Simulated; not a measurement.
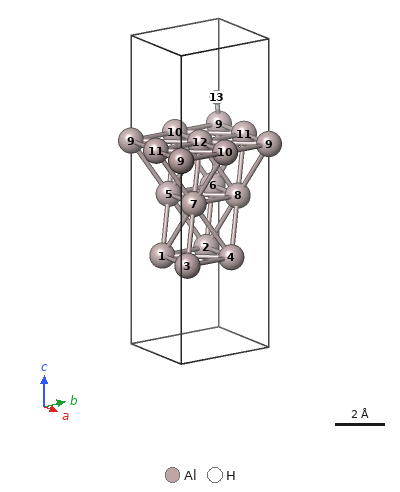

Fig. 1: The input geometry (ball-and-stick view of the cell of the calculation, with the vacuum cut short, seen slightly off an axis; atoms are numbered from 1 in the order of the input).

Single-point calculation of Al12H (part 1 of 2)

Al12H (slab, 13 atoms in the cell), computed with DFT PBE, scalar-relativistic, plane waves, PAW, spin-polarised.

The structure derives from an entry of the Crystallography Open Database. Figures and captions count atoms from 1; the log counts them from 0 in places.

Log:
```
Engine: dft, aarch64-unknown-linux-gnu
Pseudopotentials: kind: paw
Pseudopotential: Al, paw, valence charge 3, recommended cutoff 420 eV (normal), Al.paw
Pseudopotential: H, paw, valence charge 1, recommended cutoff 420 eV (normal), H.paw
Functional definition: PBE
  parameter kappa = 0.804
  parameter beta = 0.06672455060314922
  exchange = pbe_x(kappa = kappa, mu = beta*pi^2/3)
  correlation = pbe_c(beta = beta)
Crystal: 13 atoms, lattice volume = 610.863 Å³
Basis set: ecut = 420 eV, 12013 PW (Γ), exchange–correlation on 80×80×300 points (8 copies of the dense FFT grid, shifted against one another)
Bands: 32, of which v1, the nominal top of the filled ones, is band 19 counted from 1 (18 counted from 0)
Symmetry: 2 space group operations
k-points: 13 of 36 (time reversal used)
Non-local potential: Al, projectors of the file, l = 0: 2, l = 1: 2, l = 2: 1
Non-local potential: H, projectors of the file, l = 0: 2, l = 1: 1
PAW form: soft (Blöchl's): semilocal exchange-correlation on the pseudo side does not see the compensation charge
PAW one-centre angular grid: Al, 110 points (default); XC on 64 Gauss nodes
PAW one-centre angular grid: H, 110 points (default); XC on 64 Gauss nodes
Initial density: superposition of atomic densities (neutral atoms: chi_scale 0, normalization atom)
Starting moments: Σ|m| = 1 μB on 1 of 13 sites
Initial wavefunctions: pseudopotential atomic-orbital guess
Functional: x = pbe(κ = 0.804, μ = 0.2195149727645171), c = pbe(β = 0.06672455060314922)
SCF iter   1: F=—  HF=-6463.454229 eV  |F-HF|=—  |Δ(HF+E_count)|=         —  Δρ=1.59e-2 (↑9.80e-3 ↓1.59e-2)  dr2=1.26e1  dr2_m=2.09e-1  M=0.186 μB ∫|m|=0.327 μB  β_m=0.30  ethr=3.10e-3  p=-0.000 e·Å  D=-1.19e-7 V/Å  ΔV_dip=0.00 eV  dr2_dipole=3.00e-1  V_vac-E_F(+/−)=6.53/6.53 eV  ⟨swp⟩=8.4  Hψ=5461  notcnv=0  defer=4
efield: sawtooth ramp at fractional position 0.7990 (placed from the atoms, in the widest stretch of the axis that holds none; the zero of the levels goes with the place), width 0.0400; the density the first Hamiltonian is built on has a dipole p = -0.000 e·Å; the dipole correction subtracts the counter field D = -1.19e-7 V/Å, which shifts the + side's vacuum level by +0.00 eV against the − side's; the planar-averaged density in the ramp window peaks in size at 3.5e-7 e/Å³
preconditioner: auto → LDOS  [metal: Δε(μ)=0.054 eV  Ē_g=6.723 eV  σ=0.100 eV  W_gap=0.30  n_scr=52 (ndim 8)  ℏωp=9.1 eV  f_vac=0.522  D(μ)=4.14/eV (n_scr^D=6)]
spin=Collinear: LDOS preconditioning applied to the charge; magnetization (m = ρ↑ − ρ↓) channel mixes plain (no charge-response kernel on spin).
SCF iter   2: F=—  HF=-6462.392486 eV  |F-HF|=—  |Δ(HF+E_count)|=    1.06e0  Δρ=1.28e-2 (↑6.39e-3 ↓1.28e-2)  dr2=4.88e0  dr2_m=1.45e-1  M=0.080 μB ∫|m|=0.210 μB  β_m=0.30  ethr=3.10e-3  p=0.012 e·Å  D=3.65e-3 V/Å  ΔV_dip=-0.08 eV  dr2_dipole=3.15e-1  V_vac-E_F(+/−)=5.50/5.58 eV  ⟨swp⟩=3.2  Hψ=1769  notcnv=0  defer=138  κ⁻¹=1.0e0(r=1)
preconditioner: auto → Resta (q_TF=auto, 1.710 Å⁻¹)  ε∞=2.9  [insulator: Δε(μ)=0.108 eV  Ē_g=6.614 eV  σ=0.100 eV  W_gap=0.55  n_scr=52 (ndim 8)  ℏωp=9.1 eV  f_vac=0.530  D(μ)=3.07/eV (n_scr^D=6)  ε∞_Penn≈2.9  vacuum switching on, ρ_ref=3.2e-3 e/Å³]
spin=Collinear: Resta preconditioning applied to the charge; magnetization (m = ρ↑ − ρ↓) channel mixes plain (no charge-response kernel on spin).
SCF iter   3: F=—  HF=-6461.731862 eV  |F-HF|=—  |Δ(HF+E_count)|=   6.61e-1  Δρ=6.29e-3 (↑3.99e-3 ↓6.29e-3)  dr2=4.06e0  dr2_m=8.66e-2  M=0.078 μB ∫|m|=0.171 μB  β_m=0.30  ethr=3.10e-3  p=-0.131 e·Å  D=-3.89e-2 V/Å  ΔV_dip=0.84 eV  dr2_dipole=1.57e0  V_vac-E_F(+/−)=4.75/3.91 eV  ⟨swp⟩=3.7  Hψ=1553  notcnv=0  defer=138  κ⁻¹=1.1e-1(r=2)
SCF iter   4: F=—  HF=-6461.613087 eV  |F-HF|=—  |Δ(HF+E_count)|=   1.19e-1  Δρ=5.25e-3 (↑2.47e-3 ↓5.25e-3)  dr2=2.33e-1  dr2_m=5.27e-2  M=0.039 μB ∫|m|=0.129 μB  β_m=0.30  ethr=3.10e-3  p=-0.015 e·Å  D=-4.39e-3 V/Å  ΔV_dip=0.09 eV  dr2_dipole=1.99e-2  V_vac-E_F(+/−)=4.36/4.26 eV  ⟨swp⟩=1.7  Hψ=1082  notcnv=0  defer=126  κ⁻¹=4.6e-3(r=3)
SCF iter   5: F=—  HF=-6461.620457 eV  |F-HF|=—  |Δ(HF+E_count)|=   7.37e-3  Δρ=2.98e-3 (↑2.21e-3 ↓2.98e-3)  dr2=4.96e-2  dr2_m=3.12e-2  M=0.031 μB ∫|m|=0.103 μB  β_m=0.30  ethr=6.31e-4  p=-0.029 e·Å  D=-8.50e-3 V/Å  ΔV_dip=0.18 eV  dr2_dipole=5.45e-4  V_vac-E_F(+/−)=4.36/4.18 eV  ⟨swp⟩=2.2  Hψ=1218  notcnv=0  defer=140  κ⁻¹=2.9e-4(r=4)
SCF iter   6: F=—  HF=-6461.640756 eV  |F-HF|=—  |Δ(HF+E_count)|=   2.03e-2  Δρ=2.53e-3 (↑2.53e-3 ↓1.25e-3)  dr2=2.76e-2  dr2_m=1.84e-2  M=0.023 μB ∫|m|=0.084 μB  β_m=0.30  ethr=1.34e-4  p=-0.031 e·Å  D=-9.12e-3 V/Å  ΔV_dip=0.20 eV  dr2_dipole=1.84e-3  V_vac-E_F(+/−)=4.12/3.92 eV  ⟨swp⟩=2.0  Hψ=1226  notcnv=0  defer=140  κ⁻¹=5.5e-5(r=5)
SCF iter   7: F=—  HF=-6461.645887 eV  |F-HF|=—  |Δ(HF+E_count)|=   5.13e-3  Δρ=1.42e-3 (↑1.42e-3 ↓1.37e-3)  dr2=1.36e-3  dr2_m=1.08e-2  M=0.017 μB ∫|m|=0.067 μB  β_m=0.30  ethr=7.45e-5  p=-0.026 e·Å  D=-7.70e-3 V/Å  ΔV_dip=0.17 eV  dr2_dipole=3.78e-5  V_vac-E_F(+/−)=4.14/3.97 eV  ⟨swp⟩=2.1  Hψ=1096  notcnv=0  defer=140  κ⁻¹=1.1e-5(r=6)
SCF iter   8: F=—  HF=-6461.652296 eV  |F-HF|=—  |Δ(HF+E_count)|=   6.41e-3  Δρ=1.12e-3 (↑1.12e-3 ↓1.03e-3)  dr2=7.37e-4  dr2_m=6.43e-3  M=0.013 μB ∫|m|=0.054 μB  β_m=0.34  ethr=3.69e-6  p=-0.028 e·Å  D=-8.39e-3 V/Å  ΔV_dip=0.18 eV  dr2_dipole=1.11e-5  V_vac-E_F(+/−)=4.15/3.97 eV  ⟨swp⟩=2.6  Hψ=1361  notcnv=0  defer=140
Mixer restart at iter 8: flushing history
spin-set hold released at iteration 8 (site moments contracting): the magnetisation degrees of freedom join the quasi-Newton model from the next iteration; the mixer history was flushed
SCF iter   9: F=—  HF=-6461.656369 eV  |F-HF|=—  |Δ(HF+E_count)|=   4.07e-3  Δρ=8.09e-4 (↑8.09e-4 ↓7.84e-4)  dr2=2.77e-4  dr2_m=3.54e-3  M=0.009 μB ∫|m|=0.042 μB  β_m=0.34  ethr=1.99e-6  p=-0.027 e·Å  D=-8.12e-3 V/Å  ΔV_dip=0.18 eV  dr2_dipole=6.46e-5  V_vac-E_F(+/−)=4.14/3.96 eV  ⟨swp⟩=2.0  Hψ=1143  notcnv=0  defer=140  κ⁻¹=1.0e0(r=1)
density mixer auto → broyden: gapped, with many states about μ (density of states about μ 0.93 of a free-electron gas's, 52 screened modes)
SCF iter  10: F=—  HF=-6461.660069 eV  |F-HF|=—  |Δ(HF+E_count)|=   3.70e-3  Δρ=4.48e-4 (↑4.48e-4 ↓4.25e-4)  dr2=3.37e-3  dr2_m=1.04e-3  M=0.005 μB ∫|m|=0.026 μB  β_m=0.36  ethr=7.50e-7  p=-0.031 e·Å  D=-9.26e-3 V/Å  ΔV_dip=0.20 eV  dr2_dipole=1.39e-3  V_vac-E_F(+/−)=4.15/3.95 eV  ⟨swp⟩=3.1  Hψ=1499  notcnv=0  defer=140  κ⁻¹=1.4e-1(r=2)
SCF iter  11: F=—  HF=-6461.661120 eV  |F-HF|=—  |Δ(HF+E_count)|=   1.05e-3  Δρ=2.00e-4 (↑1.80e-4 ↓2.00e-4)  dr2=1.36e-4  dr2_m=2.01e-4  M=0.002 μB ∫|m|=0.015 μB  β_m=0.31  ethr=7.50e-7  p=-0.028 e·Å  D=-8.19e-3 V/Å  ΔV_dip=0.18 eV  dr2_dipole=5.34e-5  V_vac-E_F(+/−)=4.13/3.95 eV  ⟨swp⟩=2.0  Hψ=1166  notcnv=0  defer=140  κ⁻¹=1.8e-2(r=3)
SCF iter  12: F=—  HF=-6461.661400 eV  |F-HF|=—  |Δ(HF+E_count)|=   2.79e-4  Δρ=4.14e-5 (↑3.81e-5 ↓4.14e-5)  dr2=6.53e-6  dr2_m=8.20e-6  M=-0.000 μB ∫|m|=0.006 μB  β_m=0.30  ethr=3.68e-7  p=-0.028 e·Å  D=-8.40e-3 V/Å  ΔV_dip=0.18 eV  dr2_dipole=2.65e-8  V_vac-E_F(+/−)=4.13/3.94 eV  ⟨swp⟩=2.6  Hψ=1234  notcnv=0  defer=140  κ⁻¹=2.8e-4(r=4)
SCF iter  13: F=—  HF=-6461.661438 eV  |F-HF|=—  |Δ(HF+E_count)|=   3.84e-5  Δρ=1.57e-5 (↑1.57e-5 ↓1.50e-5)  dr2=1.06e-6  dr2_m=1.26e-6  M=0.000 μB ∫|m|=0.002 μB  β_m=1.20  ethr=1.77e-8  p=-0.028 e·Å  D=-8.41e-3 V/Å  ΔV_dip=0.18 eV  dr2_dipole=1.08e-7  V_vac-E_F(+/−)=4.12/3.94 eV  ⟨swp⟩=3.0  Hψ=1543  notcnv=0  defer=140  κ⁻¹=2.3e-5(r=5)
SCF iter  14: F=—  HF=-6461.661444 eV  |F-HF|=—  |Δ(HF+E_count)|=   6.08e-6  Δρ=3.26e-6 (↑3.26e-6 ↓1.81e-6)  dr2=4.39e-7  dr2_m=1.17e-8  M=0.000 μB ∫|m|=0.000 μB  β_m=0.50  ethr=2.86e-9  p=-0.028 e·Å  D=-8.43e-3 V/Å  ΔV_dip=0.18 eV  dr2_dipole=7.42e-8  V_vac-E_F(+/−)=4.12/3.94 eV  ⟨swp⟩=3.4  Hψ=1605  notcnv=0  defer=140  κ⁻¹=4.6e-6(r=6)
SCF iter  15: F=—  HF=-6461.661444 eV  |F-HF|=—  |Δ(HF+E_count)|=   4.03e-8  Δρ=1.32e-6 (↑1.23e-6 ↓1.32e-6)  dr2=3.25e-8  dr2_m=6.86e-9  M=-0.000 μB ∫|m|=0.000 μB  β_m=0.30  ethr=2.70e-10  p=-0.028 e·Å  D=-8.43e-3 V/Å  ΔV_dip=0.18 eV  dr2_dipole=1.22e-9  V_vac-E_F(+/−)=4.12/3.94 eV  ⟨swp⟩=28.3  Hψ=9202  notcnv=0  κ⁻¹=4.1e-7(r=7)
SCF iter  16: F=—  HF=-6461.661444 eV  |F-HF|=—  |Δ(HF+E_count)|=   4.98e-8  Δρ=5.36e-7 (↑5.06e-7 ↓5.36e-7)  dr2=6.45e-9  dr2_m=1.12e-9  M=-0.000 μB ∫|m|=0.000 μB  β_m=0.30  ethr=8.79e-11  p=-0.028 e·Å  D=-8.43e-3 V/Å  ΔV_dip=0.18 eV  dr2_dipole=8.25e-10  V_vac-E_F(+/−)=4.12/3.94 eV  ⟨swp⟩=10.5  Hψ=4938  notcnv=0  κ⁻¹=2.6e-8(r=8)
SCF iter  17: F=—  HF=-6461.661444 eV  |F-HF|=—  |Δ(HF+E_count)|=   6.74e-9  Δρ=4.06e-7 (↑3.72e-7 ↓4.06e-7)  dr2=1.92e-9  dr2_m=8.20e-10  M=-0.000 μB ∫|m|=0.000 μB  β_m=0.30  ethr=1.74e-11  p=-0.028 e·Å  D=-8.43e-3 V/Å  ΔV_dip=0.18 eV  dr2_dipole=6.79e-10  V_vac-E_F(+/−)=4.12/3.94 eV  ⟨swp⟩=9.5  Hψ=4449  notcnv=0  κ⁻¹=1.2e-7(r=8)
SCF iter  18: F=—  HF=-6461.661444 eV  |F-HF|=—  |Δ(HF+E_count)|=   1.52e-9  Δρ=1.18e-7 (↑1.18e-7 ↓1.14e-7)  dr2=3.01e-11  dr2_m=7.33e-11  M=-0.000 μB ∫|m|=0.000 μB  β_m=0.30  ethr=5.20e-12  p=-0.028 e·Å  D=-8.43e-3 V/Å  ΔV_dip=0.18 eV  dr2_dipole=3.68e-12  V_vac-E_F(+/−)=4.12/3.94 eV  ⟨swp⟩=8.4  Hψ=4219  notcnv=0  κ⁻¹=4.0e-9(r=8)
SCF iter  19: F=-6461.661444 eV  HF=-6461.661444 eV  |F-HF|=2.82e-11  |Δ(HF+E_count)|=  3.16e-10  Δρ=4.58e-8 (↑3.81e-8 ↓4.58e-8)  dr2=6.20e-12  dr2_m=9.06e-12  M=-0.000 μB ∫|m|=0.000 μB  ethr=1.00e-12  p=-0.028 e·Å  D=-8.43e-3 V/Å  ΔV_dip=0.18 eV  dr2_dipole=4.62e-14  V_vac-E_F(+/−)=4.12/3.94 eV  ⟨swp⟩=7.4  Hψ=3844  notcnv=0
SCF 1 converged in 19 iterations: F = -6461.661444 eV  dr2 = 6.20e-12
  greatest PAW one-centre occupation: 0.473 electrons in one spin orbital (limit 2), on the Al atom at site 11 (counted from 0), in its partial waves of l = 0
```

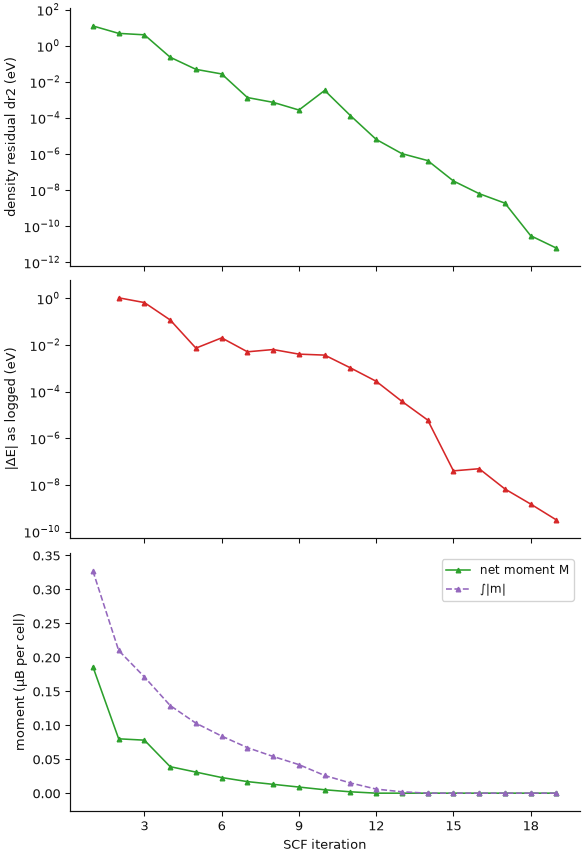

Fig. 2: Convergence of the self-consistent field: density residual dr2, size of the energy change and magnetic moment against the SCF iteration. The residual comes down, with one marked jump up, by a factor of about 10, at step 10. The net moment goes from 0.2 to 0.0 μB per cell, and ∫|m| falls to zero.

The PBE single point behind this (13 atoms in its input) took 28 s of wall time on 4 threads of Arm Neoverse V1, with a peak memory of 1.1 GiB. The command was `dft run input.yaml --threads 4 --pin off --max-ram 12288MiB --backend cpu --events-out ev --progress --plain --runs-dir out`. The host was shared, so the time is rough. The program was a development build.
